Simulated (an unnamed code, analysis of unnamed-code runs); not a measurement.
# The substitutional impurity Tl_Na in NaCl (Fm-3m) at charge 0

Aim: the structure, spin and electronic states of Tl_Na in NaCl (Fm-3m) with charge 0. The model is a cell of 64 host atoms with 1 Na taken out and 1 Tl put in.

Method: plane-wave PAW DFT, PBEsol; relaxation and single points of a defect supercell, in the unnamed code.

**1. Set-up**

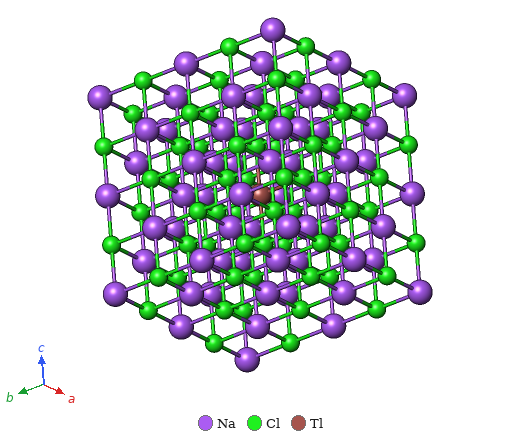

The starting structure, seen from a free direction (sodium purple, chlorine green, thallium brown). Some periodic images of atoms are drawn too.

The cell holds 64 atoms: 31 Na, 32 Cl and 1 Tl. Its edges and angles: a = 11.200 Å, b = 11.200 Å, c = 11.200 Å, α = 90.0°, β = 90.0°, γ = 90.0°. It derives from NaCl (space group Fm-3m). Nearest the centre at fractional (0.500, 0.500, 0.500): Tl57 at 0.00 Å, Cl63 at 2.80 Å, Cl62 at 2.80 Å, Cl61 at 2.80 Å, Cl31 at 2.80 Å, Cl46 at 2.80 Å, Cl53 at 2.80 Å, Na58 at 3.96 Å.

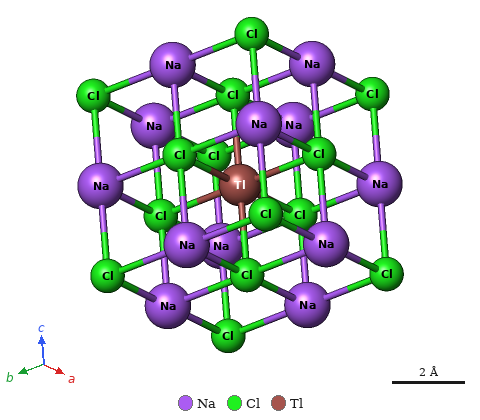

The atoms within 5 Å of the centre.

Screening for the image-charge correction: ε∞ = 2.57, ε0 = 6.01, from a response run on this crystal (DFPT, PBEsol) at that run's own cell.

The cell's shortest repeat is 11.2 Å.

**2. Relaxation, PBEsol**

Random displacements of about 0.05 Å break the site symmetry at the start, so that the relaxation can reach a distorted minimum if there is one. Forces are taken at the zone centre alone.

The input, q0.relax_smeared/input.yaml:

```yaml
crystal:
  lattice:
    - [11.2, 0.0, 0.0]
    - [0.0, 11.2, 0.0]
    - [0.0, 0.0, 11.2]
  atoms:
    - { symbol: Na, position: [0.0, 0.0, 0.0] }
    - { symbol: Na, position: [0.0, 0.25, 0.25] }
    - { symbol: Na, position: [0.25, 0.0, 0.25] }
    - { symbol: Na, position: [0.25, 0.25, 0.0] }
    - { symbol: Cl, position: [0.0, 0.0, 0.25] }
    - { symbol: Cl, position: [0.0, 0.25, 0.0] }
    - { symbol: Cl, position: [0.25, 0.0, 0.0] }
    - { symbol: Cl, position: [0.25, 0.25, 0.25] }
    - { symbol: Na, position: [0.0, 0.0, 0.5] }
    - { symbol: Na, position: [0.0, 0.25, 0.75] }
    - { symbol: Na, position: [0.25, 0.0, 0.75] }
    - { symbol: Na, position: [0.25, 0.25, 0.5] }
    - { symbol: Cl, position: [0.0, 0.0, 0.75] }
    - { symbol: Cl, position: [0.0, 0.25, 0.5] }
    - { symbol: Cl, position: [0.25, 0.0, 0.5] }
    - { symbol: Cl, position: [0.25, 0.25, 0.75] }
    - { symbol: Na, position: [0.0, 0.5, 0.0] }
    - { symbol: Na, position: [0.0, 0.75, 0.25] }
    - { symbol: Na, position: [0.25, 0.5, 0.25] }
    - { symbol: Na, position: [0.25, 0.75, 0.0] }
    - { symbol: Cl, position: [0.0, 0.5, 0.25] }
    - { symbol: Cl, position: [0.0, 0.75, 0.0] }
    - { symbol: Cl, position: [0.25, 0.5, 0.0] }
    - { symbol: Cl, position: [0.25, 0.75, 0.25] }
    - { symbol: Na, position: [0.0, 0.5, 0.5] }
    - { symbol: Na, position: [0.0, 0.75, 0.75] }
    - { symbol: Na, position: [0.25, 0.5, 0.75] }
    - { symbol: Na, position: [0.25, 0.75, 0.5] }
    - { symbol: Cl, position: [0.0, 0.5, 0.75] }
    - { symbol: Cl, position: [0.0, 0.75, 0.5] }
    - { symbol: Cl, position: [0.25, 0.5, 0.5] }
    - { symbol: Cl, position: [0.25, 0.75, 0.75] }
    - { symbol: Na, position: [0.5, 0.0, 0.0] }
    - { symbol: Na, position: [0.5, 0.25, 0.25] }
    - { symbol: Na, position: [0.75, 0.0, 0.25] }
    - { symbol: Na, position: [0.75, 0.25, 0.0] }
    - { symbol: Cl, position: [0.5, 0.0, 0.25] }
    - { symbol: Cl, position: [0.5, 0.25, 0.0] }
    - { symbol: Cl, position: [0.75, 0.0, 0.0] }
    - { symbol: Cl, position: [0.75, 0.25, 0.25] }
    - { symbol: Na, position: [0.5, 0.0, 0.5] }
    - { symbol: Na, position: [0.5, 0.25, 0.75] }
    - { symbol: Na, position: [0.75, 0.0, 0.75] }
    - { symbol: Na, position: [0.75, 0.25, 0.5] }
    - { symbol: Cl, position: [0.5, 0.0, 0.75] }
    - { symbol: Cl, position: [0.5, 0.25, 0.5] }
    - { symbol: Cl, position: [0.75, 0.0, 0.5] }
    - { symbol: Cl, position: [0.75, 0.25, 0.75] }
    - { symbol: Na, position: [0.5, 0.5, 0.0] }
    - { symbol: Na, position: [0.5, 0.75, 0.25] }
    - { symbol: Na, position: [0.75, 0.5, 0.25] }
    - { symbol: Na, position: [0.75, 0.75, 0.0] }
    - { symbol: Cl, position: [0.5, 0.5, 0.25] }
    - { symbol: Cl, position: [0.5, 0.75, 0.0] }
    - { symbol: Cl, position: [0.75, 0.5, 0.0] }
    - { symbol: Cl, position: [0.75, 0.75, 0.25] }
    - { symbol: Tl, position: [0.5, 0.5, 0.5] }
    - { symbol: Na, position: [0.5, 0.75, 0.75] }
    - { symbol: Na, position: [0.75, 0.5, 0.75] }
    - { symbol: Na, position: [0.75, 0.75, 0.5] }
    - { symbol: Cl, position: [0.5, 0.5, 0.75] }
    - { symbol: Cl, position: [0.5, 0.75, 0.5] }
    - { symbol: Cl, position: [0.75, 0.5, 0.5] }
    - { symbol: Cl, position: [0.75, 0.75, 0.75] }
  host:
    repeats: [2, 2, 2]
    atoms:
      - { symbol: Na, position: [0.0, 0.0, 0.0] }
      - { symbol: Na, position: [0.0, 0.5, 0.5] }
      # ... 6 more atoms of the perfect host
basis:
  ecutwfc: 420
  xc_grid: 2
hamiltonian:
  xc: pbesol
kpoints:
  mp_grid: { grid: [1, 1, 1] }
scf:
  occupations: { method: fermi_dirac, width: 0.01 }
  max_iter: 100
output:
  forces: true
  charged_corrections:
    epsilon: 2.57
    static_epsilon: 6.01
    defect_position: [0.5, 0.5, 0.5]
relax:
  f_tol: 0.01
  max_steps: 80
  random_displacement: { amplitude: 0.05, seed: 1652 }
checkpoint:
  write: "../q0.relax_smeared.run"
  compress: false
  write_wavefunctions: true
  write_every: 100000
```

On the command line:

```
dft run input.yaml --threads 4 --pin off --max-ram 14131MiB --backend cpu --events-out ev --progress --plain --runs-dir out
```

Numbers of over 12 decimals in the logs are rounded to 6 here.

The program printed:

```text
[... repeated set-up lines and file paths are left out, and long positions are rounded to six places ...]
Engine: dft, aarch64-unknown-linux-gnu
Pseudopotentials: kind: paw
Pseudopotential: Na, paw, valence charge 9, recommended cutoff 420 eV (normal), Na.paw
Pseudopotential: Cl, paw, valence charge 7, recommended cutoff 420 eV (normal), Cl.paw
Pseudopotential: Tl, paw, valence charge 13, recommended cutoff 420 eV (normal), Tl.paw
Functional definition: PBEsol
  exchange = pbesol_x
  correlation = pbesol_c
Crystal: 64 atoms, lattice volume = 1404.928 Å³
Basis set: ecut = 420 eV, 27609 PW (Γ), exchange–correlation on 150×150×150 points (8 copies of the dense FFT grid, shifted against one another)
Bands: 322, of which v1, the nominal top of the filled ones, is band 258 counted from 1 (257 counted from 0)
Symmetry: 1 space group operations
k-points: 1
Non-local potential: Na, projectors of the file, l = 0: 3, l = 1: 2, l = 2: 1
Non-local potential: Cl, projectors of the file, l = 0: 2, l = 1: 2, l = 2: 2
Non-local potential: Tl, projectors of the file, l = 0: 2, l = 1: 2, l = 2: 2, l = 3: 1
PAW form: soft (Blöchl's): semilocal exchange-correlation on the pseudo side does not see the compensation charge
PAW frozen core: Na, regenerated for the run's functional, and the local potential with it (the file was generated under x = pbe(κ = 0.804, μ = 0.219515), c = pbe(β = 0.066725))
PAW frozen core: Cl, regenerated for the run's functional, and the local potential with it (the file was generated under x = pbe(κ = 0.804, μ = 0.219515), c = pbe(β = 0.066725))
PAW frozen core: Tl, regenerated for the run's functional, and the local potential with it (the file was generated under x = pbe(κ = 0.804, μ = 0.219515), c = pbe(β = 0.066725))
PAW one-centre angular grid: Na, 110 points (default); XC on 64 Gauss nodes
PAW one-centre angular grid: Cl, 110 points (default); XC on 64 Gauss nodes
PAW one-centre angular grid: Tl, 590 points (default); XC on 64 Gauss nodes
Initial density: superposition of atomic densities (neutral atoms: chi_scale 0, normalization atom), corrected by the library's trained network
Initial wavefunctions: pseudopotential atomic-orbital guess
Functional: x = pbesol(κ = 0.804, μ = 0.123457), c = pbesol(β = 0.046)
SCF iter   1: F=—  HF=-91106.189487 eV  |F-HF|=—  |Δ(HF+E_count)|=         —  Δρ=3.81e-3  dr2=2.75e-1  ethr=1.77e-3  ⟨swp⟩=6.0  Hψ=1215  notcnv=0  defer=6
preconditioner: auto → Resta (q_TF=auto, 2.309 Å⁻¹)  ε∞=2.7  [insulator: Δε(μ)=3.060 eV  Ē_g=12.263 eV  σ=0.010 eV  W_gap=1.00  n_scr=256 (ndim 8)  ℏωp=16.2 eV  f_vac=0.027  D(μ)=0.00/eV (n_scr^D=0)  ε∞_Penn≈2.7]
SCF iter   2: F=—  HF=-91106.072457 eV  |F-HF|=—  |Δ(HF+E_count)|=   1.17e-1  Δρ=1.36e-3  dr2=3.59e-2  ethr=5.32e-5  ⟨swp⟩=2.0  Hψ=468  notcnv=0  defer=60
SCF iter   3: F=—  HF=-91106.064980 eV  |F-HF|=—  |Δ(HF+E_count)|=   7.48e-3  Δρ=4.03e-4  dr2=2.49e-3  ethr=6.96e-6  ⟨swp⟩=2.0  Hψ=397  notcnv=0  defer=60
SCF iter   4: F=—  HF=-91106.063860 eV  |F-HF|=—  |Δ(HF+E_count)|=   1.12e-3  Δρ=1.05e-4  dr2=9.52e-5  ethr=4.82e-7  ⟨swp⟩=2.0  Hψ=460  notcnv=0  defer=60
SCF iter   5: F=—  HF=-91106.063847 eV  |F-HF|=—  |Δ(HF+E_count)|=   1.25e-5  Δρ=2.89e-5  dr2=1.01e-5  ethr=1.85e-8  ⟨swp⟩=2.0  Hψ=580  notcnv=0  defer=60
SCF iter   6: F=-91106.063860 eV  HF=-91106.063860 eV  |F-HF|=1.85e-8  |Δ(HF+E_count)|=   1.31e-5  Δρ=5.96e-6  dr2=4.72e-7  ethr=4.84e-10  ⟨swp⟩=4.0  Hψ=939  notcnv=0
SCF 1 converged in 6 iterations: F = -91106.063860 eV  dr2 = 4.72e-7
  greatest PAW one-centre occupation: 0.999 electrons in one spin orbital (limit 2), on the Na atom at site 48 (counted from 0), in its partial waves of l = 0
relax step   1: F+E_penalty+E_count = -91106.06386032 eV  Δ(F+E_penalty+E_count) = +0.000e0 eV  max|allowed force component| = 1.091e0 eV/Å  Δτ_max = 0.0000 Å  (6 SCF iters, dr2 threshold 2.50e-6 eV, accepted)
[... the SCF cycles and remarks between the steps are left out from here to the last step ...]
relax step   2: F+E_penalty+E_count = -91106.69811712 eV  Δ(F+E_penalty+E_count) = -6.343e-1 eV  max|allowed force component| = 1.229e-1 eV/Å  Δτ_max = 0.1999 Å  (5 SCF iters, dr2 threshold 7.44e-5 eV, accepted)
relax step   3: F+E_penalty+E_count = -91106.76897364 eV  Δ(F+E_penalty+E_count) = -7.086e-2 eV  max|allowed force component| = 1.509e-2 eV/Å  Δτ_max = 0.0510 Å  (6 SCF iters, dr2 threshold 9.43e-7 eV, accepted)
SCF iter   1: F=—  HF=-91106.776228 eV  |F-HF|=—  |Δ(HF+E_count)|=         —  Δρ=6.21e-4  dr2=4.06e-3  ethr=6.34e-6  ⟨swp⟩=5.0  Hψ=737  notcnv=0  defer=60
SCF iter   2: F=—  HF=-91106.774915 eV  |F-HF|=—  |Δ(HF+E_count)|=   1.31e-3  Δρ=3.23e-4  dr2=1.01e-3  ethr=7.87e-7  ⟨swp⟩=2.0  Hψ=372  notcnv=0  defer=60
SCF iter   3: F=—  HF=-91106.774454 eV  |F-HF|=—  |Δ(HF+E_count)|=   4.61e-4  Δρ=2.40e-5  dr2=8.50e-6  ethr=1.96e-7  ⟨swp⟩=2.0  Hψ=489  notcnv=0  defer=60
SCF iter   4: F=—  HF=-91106.770383 eV  |F-HF|=—  |Δ(HF+E_count)|=   4.07e-3  Δρ=1.48e-5  dr2=3.25e-6  ethr=1.65e-9  ⟨swp⟩=2.0  Hψ=521  notcnv=0  defer=60
SCF iter   5: F=—  HF=-91106.770385 eV  |F-HF|=—  |Δ(HF+E_count)|=   2.27e-6  Δρ=4.87e-6  dr2=3.23e-7  ethr=6.29e-10  ⟨swp⟩=2.0  Hψ=496  notcnv=0  defer=60
SCF iter   6: F=-91106.770385 eV  HF=-91106.770385 eV  |F-HF|=2.33e-8  |Δ(HF+E_count)|=   1.86e-7  Δρ=1.55e-6  dr2=3.13e-8  ethr=1.94e-11  ⟨swp⟩=4.0  Hψ=895  notcnv=0
SCF 4 converged in 6 iterations: F = -91106.770385 eV  dr2 = 3.13e-8
relax step   4: F+E_penalty+E_count = -91106.77038522 eV  Δ(F+E_penalty+E_count) = -1.412e-3 eV  max|allowed force component| = 7.511e-4 eV/Å  Δτ_max = 0.0093 Å  (6 SCF iters, accepted)
NSCF: frozen V_eff on 1 k-points
the band table was solved once a step of the walk had ended and its energy, with any forces and stress, was formed, with the checks that follow a solve (1280 applications of the Hamiltonian). They found nothing against the state; [...]
SCF converged after 6 iterations
Free energy (F): -91106.770385 eV
Harris-Foulkes:  -91106.770385 eV  (|F-HF|=2.33e-8)
Internal energy: -91106.770385 eV  (E = F + TS)
E sigma→0 (E₀):  -91106.770385 eV
Fermi energy:    4.548353 eV
--- Per-component energies (eV) ---
  E_band       = -7170.418329
  E_kinetic    = 9260.003117
  E_local      = -48187.551775  (includes V_loc(G=0)·N_el)
  E_nonlocal   = 4839.310954
  E_hartree    = 16953.240753
  E_xc         = -4833.241726
  E_vxc        = -5595.381088  (∫ρ·V_xc dr)
  E_paw        = -38411.687283  (= ΣΔE_a)
  E_vpaw       = -1393.277765  (= ΣTr[D̂ρ^β])
  E_aug_tail   = 0.002549  (compensation charges beyond the density's cutoff)
  E_ewald      = -30731.090575
  E_core_change = 4.243599  (= ΣΔE_core)
  E_smearing   = -0.000000  (= −TS)
  E_closure    = 0.000000  (closes the sum)
  Σ components = -91106.770385   (vs F -91106.770385, Δ=0.00e0)
--- Forces (eV/Å), atoms counted from 1 ---
  atom   1  Na    -0.00030467    -0.00023275    -0.00029220
  atom   2  Na    -0.00034378     0.00010410    -0.00047564
  [... 9 atoms left out ...]
  atom  12  Na     0.00029211     0.00040069     0.00013341
  [... 18 atoms left out ...]
  atom  31  Cl    -0.00038924     0.00009422     0.00045576
  [... 2 atoms left out ...]
  atom  34  Na     0.00031619     0.00021493     0.00048193
  [... 7 atoms left out ...]
  atom  42  Na    -0.00029726     0.00005689    -0.00028151
  [... 3 atoms left out ...]
  atom  46  Cl    -0.00001364    -0.00072542    -0.00000662
  [... 6 atoms left out ...]
  atom  53  Cl     0.00044515    -0.00016814    -0.00034136
  [... 3 atoms left out ...]
  atom  57  Tl    -0.00022286    -0.00018158     0.00067294
  [... 3 atoms left out ...]
  atom  61  Cl    -0.00014476     0.00015204     0.00074462
  atom  62  Cl     0.00027325     0.00022036     0.00028096
  atom  63  Cl     0.00075053     0.00026738     0.00026738
  [... 1 atom left out ...]
  max |Σ_I F_I| component: 3.74e-5 eV/Å
--- Band table (eV) ---
  k-point 0: bands = ["-47.1890", "-47.1889", "-47.1888", "-47.1887", [... 314 left out ...] "11.0025", "11.0026", "11.0798", "11.0799"]
--- Relaxed structure (4 steps of the walk, 4 accepted, 0 SCFs on fresh bases) ---
  F+E_penalty+E_count = -91106.77038522 eV   max|allowed force component| = 7.511e-4 eV/Å
  atoms:
    - { symbol: Na, position: [0.000268, 0.000163, 0.000218] }
    - { symbol: Na, position: [0.000238, 0.250180, 0.250216] }
    [... 9 atoms left out ...]
    - { symbol: Na, position: [0.248193, 0.248096, 0.500135] }
    [... 18 atoms left out ...]
    - { symbol: Cl, position: [0.234588, 0.500135, 0.500076] }
    [... 2 atoms left out ...]
    - { symbol: Na, position: [0.500216, 0.248198, 0.248042] }
    [... 7 atoms left out ...]
    - { symbol: Na, position: [0.500317, 0.248196, 0.752150] }
    [... 3 atoms left out ...]
    - { symbol: Cl, position: [0.500242, 0.234595, 0.500115] }
    [... 6 atoms left out ...]
    - { symbol: Cl, position: [0.500205, 0.500237, 0.234371] }
    [... 3 atoms left out ...]
    - { symbol: Tl, position: [0.500243, 0.500243, 0.499999] }
    [... 3 atoms left out ...]
    - { symbol: Cl, position: [0.500313, 0.500219, 0.765663] }
    - { symbol: Cl, position: [0.500233, 0.765893, 0.500092] }
    - { symbol: Cl, position: [0.765880, 0.500164, 0.500095] }
    [... 1 atom left out ...]
```

The job ended after 35 s (4 threads of Arm Neoverse V1, shared host; peak memory 1.6 GiB).

Step by step:

```
step  energy less that of the first step (eV)  largest force component (eV/Å)
   1                                   0.0000                          1.0908
   2                                  -0.6343                          0.1229
   3                                  -0.7051                          0.0151
   4                                  -0.7065                          0.0008
```

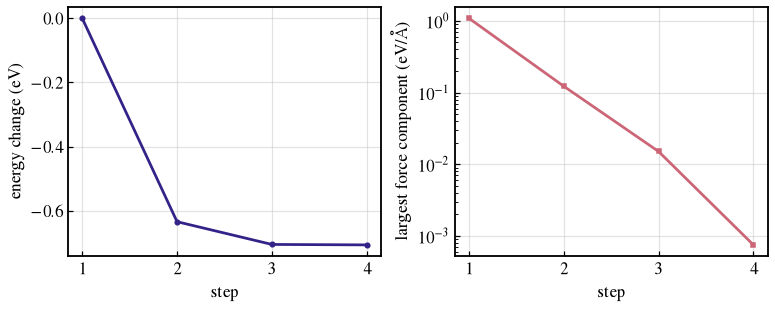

Energy and largest force along the relaxation.

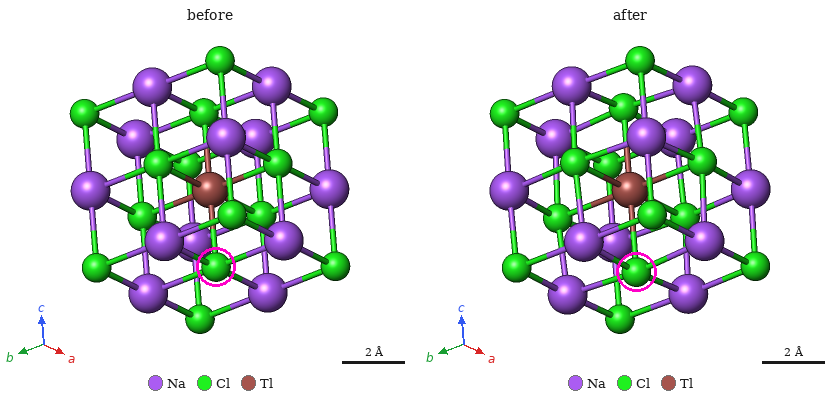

Before and after: the atoms that start within 5 Å of the centre. Cl53, which moves most, is ringed if it is among them.

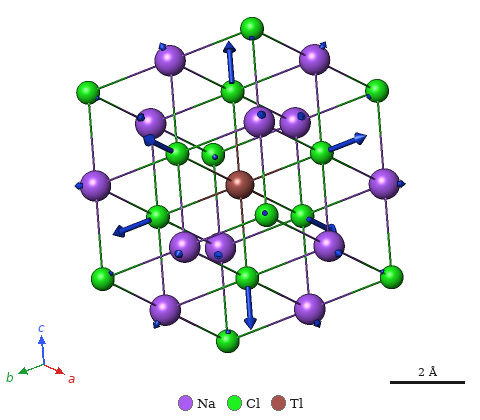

Displacements in the relaxation from the typed sites near the centre, exaggerated, the mean shift taken out; the longest in the cell stands for 0.18 Å.

The atoms that moved most (Å, from the sites as typed, ahead of the random displacement, the mean shift of all atoms taken out):

```
atom      dx      dy      dz  length
Cl53  -0.001   0.001  -0.176   0.176
Cl62   0.000   0.176   0.000   0.176
Cl31  -0.175  -0.001  -0.001   0.175
Cl63   0.175   0.000   0.000   0.175
Cl46   0.000  -0.175   0.000   0.175
Cl61   0.001   0.000   0.174   0.174
Na50   0.000   0.024  -0.024   0.033
Na19  -0.024   0.000  -0.023   0.033
```

The largest force component ends at 0.0008 eV/Å, within the tolerance of 0.01 eV/Å. The energy fell by 0.71 eV, counted from the randomly displaced start.

Neighbours of Tl57 at the end:

```
atom  distance (Å)
Cl53         2.975
Cl63         2.975
Cl46         2.975
Cl62         2.975
Cl31         2.975
Cl61         2.975
Na51         3.991
Na28         3.991
Na34         3.991
Na50         3.992
Na60         3.992
Na19         3.992
Na27         3.992
Na58         3.993
Na44         3.993
Na42         3.993
```

[end of part 1 of 2]

[Logs are printed without paths, hosts, clocks, repeated set-up lines and the standing remarks that a program may print on its own settings, such as how far it seeks lower states.]

[Hosts, paths, dates, database ids (printed as entryN), source tags and the programs' standing remarks are cut or masked in the printed files.]

[A defect's name tells the site on which it was built; relaxed atoms can leave that site.]

[For some hosts the program warned that the k-mesh of the response run may be too coarse for force constants and the static dielectric constant; such warnings are not shown here.]
